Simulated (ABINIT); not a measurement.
# Excitons of SrTiO3 (Tausonite): kernels and approximations, part 3 of 3

Aim: the absorption spectrum of SrTiO3 (Tausonite) with electron-hole interaction, and what each part of the kernel does.

ABINIT 10.8.3; PBE and many-body steps on it, plane waves. Known limits of the many-body steps: not at the basis limit; no spin-orbit coupling; coarse k mesh; bindings not settled in the k mesh.

So far. Step 12 (Empty states on the mesh, 8×8×8 mesh, 37 bands): On this mesh the gap is 1.939 eV.

## (13) Denser, shifted k mesh (8×8×8)

This step: Bethe-Salpeter equation on PBE with a scissors shift, plane waves, norm-conserving pseudopotentials.

Contents of run.abi:

```
acell 3*1.0 Angstrom
rprim 
  3.905280000000 0.000000000000 0.000000000000
  0.000000000000 3.905280000000 0.000000000000
  0.000000000000 0.000000000000 3.905280000000
ntypat 3
znucl 38 22 8
natom 5
typat 1 2 3 3 3
xred 
  0.500000000000 0.500000000000 0.500000000000
  0.000000000000 0.000000000000 0.000000000000
  0.500000000000 0.000000000000 0.000000000000
  0.000000000000 0.500000000000 0.000000000000
  0.000000000000 0.000000000000 0.500000000000
pp_dirpath "pseudos"
pseudos "Sr.upf, Ti.upf, O.upf"
ecut 38
ngkpt 8 8 8
nshiftk 1
shiftk 0.11 0.21 0.31
kptopt 3
chksymbreak 0
istwfk *1
occopt 1
irdwfk 1
optdriver 99
bs_calctype 1
mbpt_sciss 1.573 eV
bs_loband 18
nband 24
bs_exchange_term 1
bs_coulomb_term 21
bs_coupling 0
bs_algorithm 2
bs_freq_mesh 0 10 0.1 eV
zcut 0.15 eV
ecuteps 3
ecutwfn 19
inclvkb 2
mdf_epsinf 6.4
irdden 1
bs_haydock_niter 300
bs_haydock_tol -0.02 0
indata_prefix "in"
outdata_prefix "out"
tmpdata_prefix "tmp"
```

Launch:

```
$ OMP_NUM_THREADS=1 mpirun -n 8 abinit run.abi > log
```

Numbers of over 12 decimals in the logs are rounded to 6 here.

The log of the run:

```text
.Version 10.8.3 of ABINIT. v10.8.2 released Aug 2026.

 Symmetries : space group Pm -3 m (#221); Bravais cP (primitive cubic)
[... echo of the input left out ...]
== DATASET  1 ==================================================================
-   mpi_nproc: 8, omp_nthreads: 1 (-1 if OMP is not activated)

--- !DatasetInfo
iteration_state: {dtset: 1, }
dimensions: {natom: 5, nkpt: 512, mband: 24, nsppol: 1, nspinor: 1, nspden: 1, mpw: 1612, }
cutoff_energies: {ecut:  19.0, pawecutdg:  -1.0, }
[...]
0.1000   3.4865   0.0049   2.7974   0.0017   3.0432   0.0025
   0.2000   3.4914   0.0099   2.7991   0.0034   3.0458   0.0051
[...]
0.8000   3.5947   0.0440   2.8335   0.0141   3.0976   0.0214
   0.9000   3.6260   0.0511   2.8436   0.0161   3.1129   0.0245

== END DATASET(S) ==============================================================
================================================================================

 -outvars: echo values of variables after computation  --------
           etotal      0.0000000000E+00
            nband          24
             nkpt         512
          spgroup         221
 [... the other variables as echoed above ...]

 Calculation completed.
```

It took 15 min on 8 MPI ranks of Arm Neoverse N1, shared host; peak memory 8.1 GiB; 2 h of CPU time.

Numbers from this step:

```yaml
direct_gap_of_the_transition_levels: 3.882 eV
transitions_in_the_window: 6144
coulomb_term_of_one_mesh_cell: 0.2045 eV
```

The ε₂ has structure finer than the step of the table below, so its rows give means over 0.5 eV, whole bins alone (the curve runs from 0 to 10 eV). Peaks (eV: height): BSE 5.30: 7.13, 6.30: 4.20; no electron-hole interaction 6.00: 6.94; Kohn-Sham, no shift 4.40: 6.97.

Mean over the three Cartesian directions of q; broadening 0.15 eV; transition window only. Limits: finite bands, cutoff and mesh; no spin-orbit coupling; exciton not shown settled in the k mesh. ε₂ against photon energy; means over each step:

| photon energy (eV) | BSE | no electron-hole interaction | Kohn-Sham, no shift |
| --- | --- | --- | --- |
| 0.5 | 0.0130 | 0.00864 | 0.0260 |
| 1.0 | 0.0280 | 0.0183 | 0.0600 |
| 1.5 | 0.0480 | 0.0302 | 0.121 |
| 2.0 | 0.0791 | 0.0468 | 0.327 |
| 2.5 | 0.138 | 0.0730 | 1.38 |
| 3.0 | 0.301 | 0.123 | 2.76 |
| 3.5 | 1.47 | 0.280 | 3.66 |
| 4.0 | 3.79 | 1.17 | 5.06 |
| 4.5 | 3.82 | 2.62 | 6.19 |
| 5.0 | 5.82 | 3.54 | 4.05 |
| 5.5 | 5.63 | 4.74 | 2.85 |
| 6.0 | 3.30 | 6.36 | 2.17 |
| 6.5 | 3.22 | 4.28 | 1.89 |
| 7.0 | 1.78 | 3.01 | 1.13 |
| 7.5 | 1.30 | 2.25 | 0.560 |
| 8.0 | 0.962 | 1.95 | 0.194 |
| 8.5 | 0.561 | 1.28 | 0.0814 |
| 9.0 | 0.301 | 0.607 | 0.0525 |
| 9.5 | 0.0957 | 0.238 | 0.0380 |

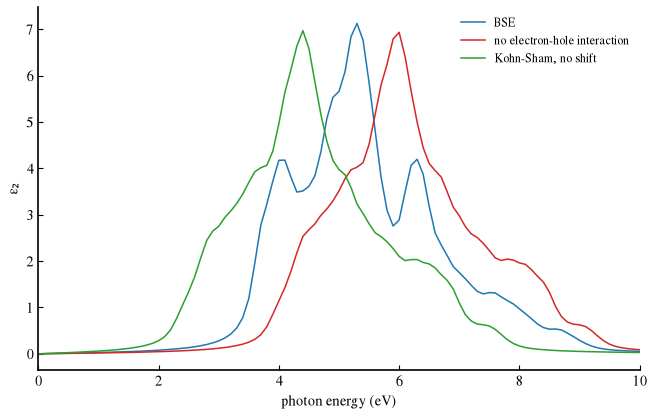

ε₂ against photon energy.

## (14) Window without empty bands

run.abi: that of step 13 with these lines changed.

```diff
@@ -18,6 +18,6 @@
 ecut 38
-ngkpt 8 8 8
+ngkpt 4 4 4
 nshiftk 1
-shiftk 0.11 0.21 0.31
-kptopt 3
+shiftk 0 0 0
+kptopt 1
 chksymbreak 0
@@ -30,16 +30,13 @@
 bs_loband 18
-nband 24
+nband 20
 bs_exchange_term 1
-bs_coulomb_term 21
+bs_coulomb_term 11
 bs_coupling 0
-bs_algorithm 2
-bs_freq_mesh 0 10 0.1 eV
+bs_algorithm 1
+bs_freq_mesh 0 7 0.05 eV
 zcut 0.15 eV
-ecuteps 3
+ecuteps 4
 ecutwfn 19
 inclvkb 2
-mdf_epsinf 6.4
-irdden 1
-bs_haydock_niter 300
-bs_haydock_tol -0.02 0
+irdscr 1
 indata_prefix "in"
```

The log of the run:

```text
.Version 10.8.3 of ABINIT. v10.8.2 released Aug 2026.

 Symmetries : space group Pm -3 m (#221); Bravais cP (primitive cubic)
================================================================================
 Values of the parameters that define the memory need of the present run
     intxc =       0    ionmov =       0      iscf =       7    lmnmax =       6
     lnmax =       6     mgfft =      30  mpssoang =       3    mqgrid =    3001
     natom =       5  nloc_mem =       1    nspden =       1   nspinor =       1
    nsppol =       1      nsym =      48    n1xccc =    2501    ntypat =       3
    occopt =       1   xclevel =       2
-    mband =          20        mffmem =           1         mkmem =           2
       mpw =        1622          nfft =       27000          nkpt =          10
================================================================================
  Rough estimation (10% accuracy) of disk space for files :
================================================================================

--------------------------------------------------------------------------------
------------- Echo of variables that govern the present computation ------------
--------------------------------------------------------------------------------
 -outvars: echo values of preprocessed input variables --------
            acell      1.8897261259E+00  1.8897261259E+00  1.8897261259E+00 Bohr

     bs_algorithm           1
     bs_freq_mesh      0.00000000E+00  2.57245255E-01  1.83746611E-03 Hartree
        bs_loband          18
      chksymbreak           0
             ecut      1.90000000E+01 Hartree
          ecuteps      4.00000000E+00 Hartree
          ecutwfn      1.90000000E+01 Hartree
-          fftalg         312
           irdscr           1
[...]
-  8.00000   6.00000  171031                  znucl, zion, pspdat
12 -101130 2 -1 936                           pspcod,pspxc,lmax,lloc,mmax
     nproj     2     2     1
  pspatm : epsatm=    6.19545534
         --- l  ekb(1:nproj) -->
             0    6.056735    0.824024
             1   -4.717130   -1.149271
             2   -1.331955
 pspatm: atomic psp has been read  and splines computed

   1.84439438E+03                                ecore*ucvol(ha*bohr**3)
--------------------------------------------------------------------------------

 ==== K-mesh for the wavefunctions ====
 Number of points in the irreducible wedge :    10
 Reduced coordinates and weights :

     1)     0.00000000E+00  0.00000000E+00  0.00000000E+00       0.01563
     2)     2.50000000E-01  0.00000000E+00  0.00000000E+00       0.09375
     3)     5.00000000E-01  0.00000000E+00  0.00000000E+00       0.04688
[...]
Together with 48 symmetry operations and time-reversal symmetry
 yields    64 points in the full Brillouin Zone.

 ==== Q-mesh for the screening function ====
 Number of points in the irreducible wedge :    10
 Reduced coordinates and weights :

[...]
9)     5.00000000E-01  5.00000000E-01  2.50000000E-01       0.09375
    10)     5.00000000E-01  5.00000000E-01  5.00000000E-01       0.01563

 Together with 48 symmetry operations and time-reversal symmetry
 yields    64 points in the full Brillouin Zone.

--- !ERROR
message: |
    BSp%nbnds cannot be smaller than homo
    while BSp%nbnds = 20 and Dtset%nelect =    40.00

--- !ERROR
message: |
    BSp%nbnds cannot be smaller than homo
    while BSp%nbnds = 20 and Dtset%nelect =    40.00

--- from the log ---
BSp%nbnds cannot be smaller than homo
    while BSp%nbnds = 20 and Dtset%nelect =    40.00
#6  0x5919b7b86573 in __libc_start_call_main
#7  0x5919b7b86657 in __libc_start_main_impl
#8  0xb4595ec5206f in ???
#9  0xffffffffffffffff in ???
#6  0x5e1616bb6573 in __libc_start_call_main
#7  0x5e1616bb6657 in __libc_start_main_impl
#8  0xb0cb0839206f in ???
#9  0xffffffffffffffff in ???
#8  0xc6665e9a206f in ???
#9  0xffffffffffffffff in ???
```

It took 3.7 s on 8 MPI ranks; peak memory 0.36 GiB.

The run stopped with an error after 3.7 s.

The program's words: BSp%nbnds cannot be smaller than homo while BSp%nbnds = 20 and Dtset%nelect =    40.00 #6  0x5919b7b86573 in __libc_start_call_main #7  0x5919b7b86657 in __libc_start_main_impl #6  0x5e1616bb6573 in __libc_start_call_main #7  0x5e1616bb6657 in __libc_start_main_impl

The fault put into this input: window without empty bands.

## (15) The runs together

Times are wall times on 8 MPI ranks of Arm Neoverse N1, shared host, good to a factor of about two.

| run | mesh | transitions | broadening (eV) | direct gap (eV) | lowest state (eV) | binding (eV) | mesh cell's term (eV) | tallest peak (eV) | height | time |
| --- | --- | --- | --- | --- | --- | --- | --- | --- | --- | --- |
| excitons | 4×4×4 | 2304 | 0.15 | 3.836 | 3.380 | 0.456 | 0.409 | 5.10 | 12.3 | 4.4 min |
| triplet (no exchange term) | 4×4×4 | 2240 | 0.15 | 3.836 | 3.374 | 0.462 | 0.409 | - | - | 3.7 min |
| beyond Tamm-Dancoff | 4×4×4 | 1024 | 0.15 | 3.836 | 3.380 | 0.456 | 0.409 | 5.10 | 12.6 | 2.5 min |
| RPA with local fields (no direct term) | 4×4×4 | 2304 | 0.15 | 3.836 | - | - | - | 6.10 | 11.0 | 9.9 s |
| model screening | 4×4×4 | 2304 | 0.15 | 3.836 | - | - | 0.409 | 5.20 | 11.6 | 2.7 min |
| denser, shifted k mesh (6×6×6) | 6×6×6 | 6480 | 0.15 | 3.916 | - | - | 0.273 | 5.00 | 7.43 | 15 min |
| denser, shifted k mesh (8×8×8) | 8×8×8 | 6144 | 0.15 | 3.882 | - | - | 0.204 | 5.30 | 7.13 | 15 min |

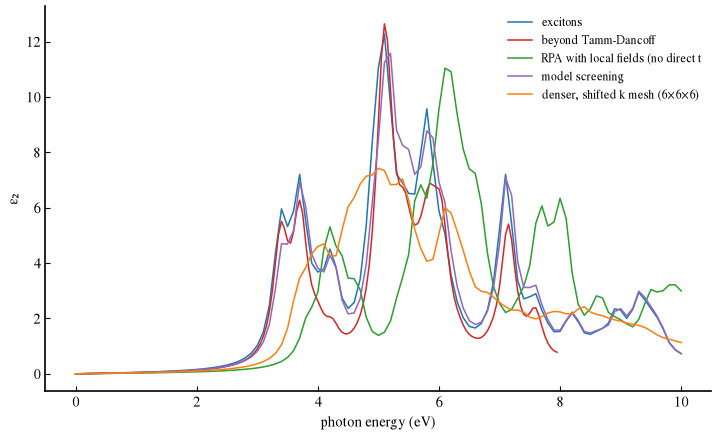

The spectra of the runs.

## (16) What came out

```
excitons                               : lowest state 3.380 eV (not settled in the k mesh)
triplet (no exchange term)             : lowest state 3.374 eV (not settled in the k mesh)
beyond Tamm-Dancoff                    : lowest state 3.380 eV (not settled in the k mesh)
RPA with local fields (no direct term) : tallest peak 6.1 eV
model screening                        : tallest peak 5.2 eV
denser, shifted k mesh (6×6×6)         : tallest peak 5.0 eV
denser, shifted k mesh (8×8×8)         : tallest peak 5.3 eV
```

In words: On the 4×4×4 mesh the lowest exciton lies at 3.380 eV, 0.456 eV below the direct gap; one cell of the mesh carries a screened Coulomb term of 0.41 eV, so this binding is not shown settled. That state is dark or weak; the first strong one lies at 3.388 eV. Bindings below are those of the lowest state. Triplet (no exchange term), against «excitons (4×4×4)»: the lowest state moves by −0.006 eV (keys changed: bs_loband, nband, bs_exchange_term and bs_freq_mesh). Triplets are dark. Beyond Tamm-Dancoff, against «excitons (4×4×4)»: the lowest state stays within 0.01 eV (keys changed: bs_loband, nband, bs_coupling and bs_freq_mesh). RPA with local fields (no direct term), against «excitons (4×4×4)»: the tallest peak goes from 5.10 eV to 6.10 eV (keys changed: bs_coulomb_term, bs_algorithm, bs_haydock_niter and bs_haydock_tol). Model screening, against «excitons (4×4×4)»: the tallest peak goes from 5.10 eV to 5.20 eV (keys changed: bs_coulomb_term, bs_algorithm, irdscr, mdf_epsinf, irdden, bs_haydock_niter and bs_haydock_tol). Denser, shifted k mesh (6×6×6), against «model screening (4×4×4)»: the tallest peak goes from 5.20 eV to 5.00 eV (keys changed: ngkpt, shiftk, kptopt, bs_loband, ecuteps and the band window). Denser, shifted k mesh (8×8×8), against «denser, shifted k mesh (6×6×6)»: the tallest peak goes from 5.00 eV to 5.30 eV (keys changed: ngkpt, bs_loband, nband and the band window). For «beyond Tamm-Dancoff» the program prints the energy to 0.01 eV alone, so further digits and smaller shifts mean nothing. A rigid shift treats all transitions alike. In the G0W0 table the openings from the upper filled bands to the empty bands at the same k run from +1.58 to +1.89 eV (median +1.74), where the shift is +1.57 eV, so peaks stand off by such differences. Lines within a few meV of each other can be one level split by numerical noise, or distinct levels. Screening is static and electronic alone, and only transitions inside the band window count. The 4×4×4 mesh is coarse for this cell, which bears on the long-range parts of exchange and screening. The many-body steps are scalar-relativistic: spin-orbit coupling is not in them.

[Paths, hosts, dates, memory and timing lines, banners, echoed tables and standing remarks are left out of the program output.]

[Logs are printed without paths, hosts, clocks, repeated set-up lines and the standing remarks that a program may print on its own settings, such as how far it seeks lower states.]

[Runs of the session that timed out or met a known fault of the program may be left out.]

[Hosts, paths, dates, database ids (printed as entryN), source tags and the programs' standing remarks are cut or masked in the printed files.]

[G0W0 gaps are taken among the corrected bands and points alone; a level outside them can change the order at an edge.]

[Where the unnamed code stands beside ABINIT at settings called matched, ABINIT's density can come from a denser mesh and the files from another edition; pairs whose starting gaps differed by over 0.03 eV were left out, so agreement reads better than it is.]
